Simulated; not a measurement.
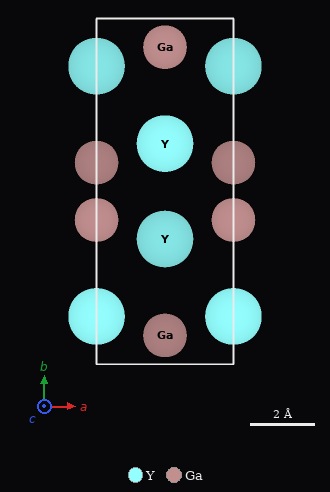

Figure 1. The input geometry (spheres-only view of the cell 2 times as large as that of the calculation, set on its symmetry axes, along the c axis). An atom can appear more than once, as a periodic image.

**Single-point calculation of YGa**

The run: single-point calculation of YGa (Cmcm, 4 atoms in the cell). Method and program: DFT PBEsol, scalar-relativistic, plane waves, PAW, no spin polarisation.

The structure derives from an entry of the Crystallography Open Database. Figures and captions count atoms from 1; the log counts them from 0 in places.

Input file:
```yaml
crystal:
  lattice:
    - [2.151, -5.43, 0.0]
    - [2.151, 5.43, 0.0]
    - [0.0, 0.0, 4.073]
  atoms:
    - { symbol: "Y", position: [0.862, 0.138, 0.75] }
    - { symbol: "Y", position: [0.138, 0.862, 0.25] }
    - { symbol: Ga, position: [0.583, 0.417, 0.75] }
    - { symbol: Ga, position: [0.417, 0.583, 0.25] }
basis:
  ecutwfc: 420
kpoints:
  mp_grid: { grid: [4, 4, 4] }
hamiltonian:
  xc: pbesol
scf:
  occupations: { method: gaussian, width: 0.1 }
output:
  forces: true
  stress: true
  eigenvalues: true
```

Hardware: 1 thread of AMD EPYC (Zen 5), 16 GiB of memory available, shared host.

Run as:
```bash
dft run input.yaml --threads 1 --pin off --max-ram 2560MiB --backend cpu --events-out ev --progress --plain --runs-dir out
```

The program's output:
```
Engine: dft, x86_64-unknown-linux-gnu
Pseudopotentials: kind: paw
Pseudopotential: Y, paw, valence charge 11, recommended cutoff 420 eV (normal), Y.paw
Pseudopotential: Ga, paw, valence charge 13, recommended cutoff 420 eV (normal), Ga.paw
Functional definition: PBEsol
  exchange = pbesol_x
  correlation = pbesol_c
Crystal: 4 atoms, lattice volume = 95.145 Å³
Basis set: ecut = 420 eV, 1853 PW (Γ), exchange–correlation on 80×80×60 points (8 copies of the dense FFT grid, shifted against one another)
Bands: 29, of which v1, the nominal top of the filled ones, is band 24 counted from 1 (23 counted from 0)
Symmetry: 8 space group operations
Space group: Cmcm (ITA 63), of the structure as read, at distance tolerance 4.6e-5 Å
k-points: 21 of 64
Non-local potential: Y, projectors of the file, l = 0: 3, l = 1: 2, l = 2: 2, l = 3: 1
Non-local potential: Ga, projectors of the file, l = 0: 2, l = 1: 2, l = 2: 3, l = 3: 1
PAW form: soft (Blöchl's): semilocal exchange-correlation on the pseudo side does not see the compensation charge
PAW frozen core: Y, regenerated for the run's functional, and the local potential with it (the file was generated under x = pbe(κ = 0.804, μ = 0.2195149727645171), c = pbe(β = 0.06672455060314922))
PAW frozen core: Ga, regenerated for the run's functional, and the local potential with it (the file was generated under x = pbe(κ = 0.804, μ = 0.2195149727645171), c = pbe(β = 0.06672455060314922))
PAW one-centre angular grid: Y, 590 points (default); XC on 64 Gauss nodes
PAW one-centre angular grid: Ga, 590 points (default); XC on 64 Gauss nodes
Initial density: superposition of atomic densities (neutral atoms: chi_scale 0, normalization atom), corrected by the library's trained network
Initial wavefunctions: pseudopotential atomic-orbital guess
Functional: x = pbesol(κ = 0.804, μ = 0.12345679012345678), c = pbesol(β = 0.046)
SCF iter   1: F=—  HF=-15079.246737 eV  |F-HF|=—  |Δ(HF+E_count)|=         —  Δρ=3.08e-3  dr2=1.33e-2  ethr=1.77e-3  ⟨swp⟩=5.8  Hψ=2461  notcnv=0
preconditioner: auto → Kerker (q_TF=auto, 2.434 Å⁻¹)  [metal: Δε(μ)=0.037 eV  Ē_g=15.242 eV  σ=0.100 eV  W_gap=0.21  n_scr=26 (ndim 8)  ℏωp=25.3 eV  f_vac=0.000  D(μ)=4.06/eV (n_scr^D=34)]
SCF iter   2: F=—  HF=-15079.244698 eV  |F-HF|=—  |Δ(HF+E_count)|=   2.04e-3  Δρ=1.71e-3  dr2=4.91e-3  ethr=2.76e-5  ⟨swp⟩=1.9  Hψ=973  notcnv=0
SCF iter   3: F=—  HF=-15079.244015 eV  |F-HF|=—  |Δ(HF+E_count)|=   6.83e-4  Δρ=4.44e-4  dr2=2.06e-4  ethr=1.02e-5  ⟨swp⟩=2.0  Hψ=715  notcnv=0
SCF iter   4: F=—  HF=-15079.243891 eV  |F-HF|=—  |Δ(HF+E_count)|=   1.25e-4  Δρ=2.40e-4  dr2=4.65e-5  ethr=4.30e-7  ⟨swp⟩=2.0  Hψ=919  notcnv=0
SCF iter   5: F=—  HF=-15079.243877 eV  |F-HF|=—  |Δ(HF+E_count)|=   1.37e-5  Δρ=7.28e-5  dr2=8.58e-6  ethr=9.68e-8  ⟨swp⟩=2.0  Hψ=816  notcnv=0
SCF iter   6: F=—  HF=-15079.243875 eV  |F-HF|=—  |Δ(HF+E_count)|=   2.18e-6  Δρ=3.11e-5  dr2=7.73e-7  ethr=1.79e-8  ⟨swp⟩=3.0  Hψ=939  notcnv=0
SCF iter   7: F=-15079.243875 eV  HF=-15079.243875 eV  |F-HF|=1.40e-9  |Δ(HF+E_count)|=   2.43e-7  Δρ=3.68e-6  dr2=1.36e-8  ethr=2.08e-10  ⟨swp⟩=4.8  Hψ=2643  notcnv=0
SCF 1 converged in 7 iterations: F = -15079.243875 eV  dr2 = 1.36e-8
  greatest PAW one-centre occupation: 0.994 electrons in one spin orbital (limit 2), on the Ga atom at site 3 (counted from 0), in its partial waves of l = 2
SCF converged after 7 iterations
Free energy (F): -15079.243875 eV
Harris-Foulkes:  -15079.243875 eV  (|F-HF|=1.40e-9)
Internal energy: -15079.222899 eV  (E = F + TS)
E sigma→0 (E₀):  -15079.233387 eV
Entropy (-TS):   -0.020976 eV (-5.244 meV/atom)
Fermi energy:    9.889930 eV
--- Per-component energies (eV) ---
  E_band       = -273.231638
  E_kinetic    = 842.573929
  E_local      = -5127.300860  (includes V_loc(G=0)·N_el)
  E_nonlocal   = 947.716323
  E_hartree    = 2249.524825
  E_xc         = -482.841362
  E_vxc        = -515.446797  (∫ρ·V_xc dr)
  E_paw        = -9438.831382  (= ΣΔE_a)
  E_vpaw       = -919.822953  (= ΣTr[D̂ρ^β])
  E_aug_tail   = -0.000239  (compensation charges beyond the density's cutoff)
  E_ewald      = -4072.087633
  E_core_change = 2.023501  (= ΣΔE_core)
  E_smearing   = -0.020976  (= −TS)
  E_closure    = 0.000000  (closes the sum)
  Σ components = -15079.243875   (vs F -15079.243875, Δ=0.00e0)
--- Forces (eV/Å), atoms counted from 1 ---
  atom   1  Y      0.00000000    -0.00275377     0.00000000
  atom   2  Y      0.00000000     0.00275377     0.00000000
  atom   3  Ga     0.00000000     0.51093552     0.00000000
  atom   4  Ga     0.00000000    -0.51093552     0.00000000
  max |Σ_I F_I| component: 0.00e0 eV/Å
--- Stress (GPa, compression-positive) ---
       -0.985821       0.000000       0.000000
        0.000000      -2.029730       0.000000
        0.000000       0.000000      -2.851556
  P = ⅓ Tr σ = -1.9557 GPa (-19.557 kbar)
--- Band table (eV; the first three rows and the last of 21) ---
  k-point 0: bands = ["-32.3774", "-32.3386", "-12.5753", "-12.4109", "-12.3899", "-12.3633", "-12.2795", "-12.2520", "-4.2452", "-4.1920", "-4.1343", "-4.1215", "-4.0702", "-4.0322", "-3.9912", "-3.9881", "-3.9861", "-3.9204", "1.6361", "5.3720", "8.4548", "9.5703", "9.6628", "10.3998", "10.8077", "11.3927", "11.7313", "12.7497", "13.1287"]
  k-point 1: bands = ["-32.3696", "-32.3421", "-12.5288", "-12.4206", "-12.4007", "-12.3670", "-12.3234", "-12.3184", "-4.2268", "-4.1475", "-4.1242", "-4.1200", "-4.0911", "-4.0097", "-4.0061", "-3.9945", "-3.9826", "-3.9442", "2.2550", "5.4570", "7.9669", "8.8484", "9.2820", "10.2438", "10.2489", "10.4799", "12.1222", "13.0665", "13.2997"]
  k-point 2: bands = ["-32.3537", "-32.3537", "-12.4332", "-12.4332", "-12.4089", "-12.4089", "-12.3806", "-12.3806", "-4.1674", "-4.1674", "-4.1035", "-4.1035", "-4.0675", "-4.0675", "-3.9941", "-3.9941", "-3.9735", "-3.9735", "3.9223", "3.9223", "8.4384", "8.4384", "9.2846", "9.2846", "9.6590", "9.6590", "13.7614", "13.7614", "13.9284"]
  k-point 20: bands = ["-32.3536", "-32.3536", "-12.5611", "-12.5611", "-12.3805", "-12.3805", "-12.2815", "-12.2815", "-4.1668", "-4.1668", "-4.1071", "-4.1071", "-4.0642", "-4.0642", "-3.9942", "-3.9942", "-3.9740", "-3.9740", "4.3281", "4.3281", "7.0717", "7.0717", "9.8170", "9.8170", "10.5848", "10.5848", "12.2751", "12.2751", "13.2284"]
```

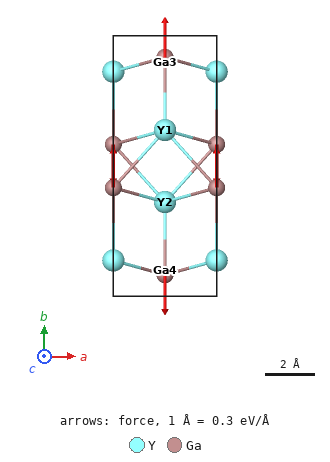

Figure 2. Forces on the atoms as red arrows (ball-and-stick view of the cell 2 times as large as that of the calculation, set on its symmetry axes, along the c axis; atoms are numbered from 1 in the order of the input); the smallest are left out. The largest act on Ga3, Ga4 (0.51 eV/Å). The geometry is not a stationary point of this energy.

Key numbers:

| quantity | value |
| --- | --- |
| outcome | converged |
| space group (tolerance 0.01 Å) | Cmcm (63) |
| electrons treated | 48 |
| free energy | −15079.2439 eV |
| Fermi energy | 9.890 eV |
| gap on the k-point mesh | none (metallic) |
| pressure | −1.96 GPa |
| largest force (length of the vector) | 0.511 eV/Å |
| wall time | 1.1 s |
| peak memory | 0.44 GiB |
